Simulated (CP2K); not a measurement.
**B$_{2}$W: density, localisation and related maps**

```yaml
crystal:
  lattice:
    - [3.02000, 0.00000, 0.00000]
    - [-1.51000, 2.61540, 0.00000]
    - [0.00000, 0.00000, 3.05000]
  atoms:
    - { symbol: W, position: [0.00000, 0.00000, 0.00000] }
    - { symbol: B, position: [0.66667, 0.33333, 0.50000] }
    - { symbol: B, position: [0.33333, 0.66667, 0.50000] }
```

Space group P6/mmm; computed pressure about 34 GPa in this cell.

Level of theory: Kohn-Sham DFT of a periodic cell, PBE, GTH-PBE with SR-DZVP basis in CP2K 2026.2.

The density is the valence pseudo-density of a pseudopotential calculation; it isn't the true density close to the nuclei.

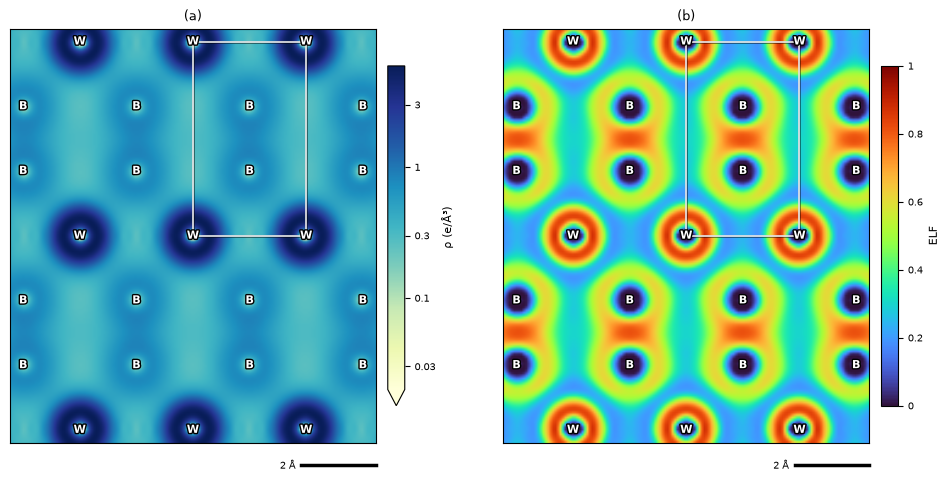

Figure 1. (a) valence electron density; (b) electron localisation function on the (110) plane of the conventional cell.

Describe what can be read from this map.

Atoms in the plane: W and B.
B–B (1.74 Å): ρ is about 0.81 e/Å³ halfway; the ELF peaks at about 0.80 between the atoms.
B–W (2.32 Å): ρ is about 0.52 e/Å³ halfway; the ELF peaks at about 0.60 in the valence shell of B, 0.8 Å from its nucleus, and is about 0.25 at the midpoint; no localised pair shows between them.
Between the atoms the lowest density in this plane is 0.26 e/Å³.
The features right at W lie inside the core regions, where the map follows smoothed inner orbitals and isn't to be read closely.

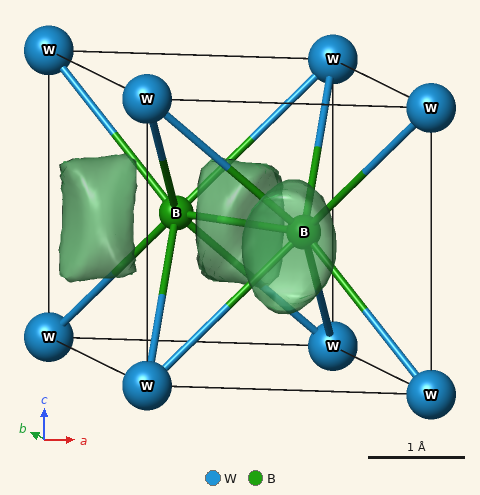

Figure 2. Isosurface of the electron localisation function at 0.65 (green), seen slightly off an axis. Core shells and regions of very low density are left out. Sticks mark near contacts.

Describe the localisation domains.

At this value the surface marks out three regions between bonded B–B atoms (shared pairs), counted in one cell of 3 atoms. Any copies at cell faces, edges or corners count once.

The PBE single point behind this (3 atoms in its input) needed 88 s (wall time) on one thread of Arm Neoverse V1. Command: `OMP_NUM_THREADS=1 cp2k.psmp -i b2w_scf.inp -o b2w_scf.out`. The host was shared with other jobs.
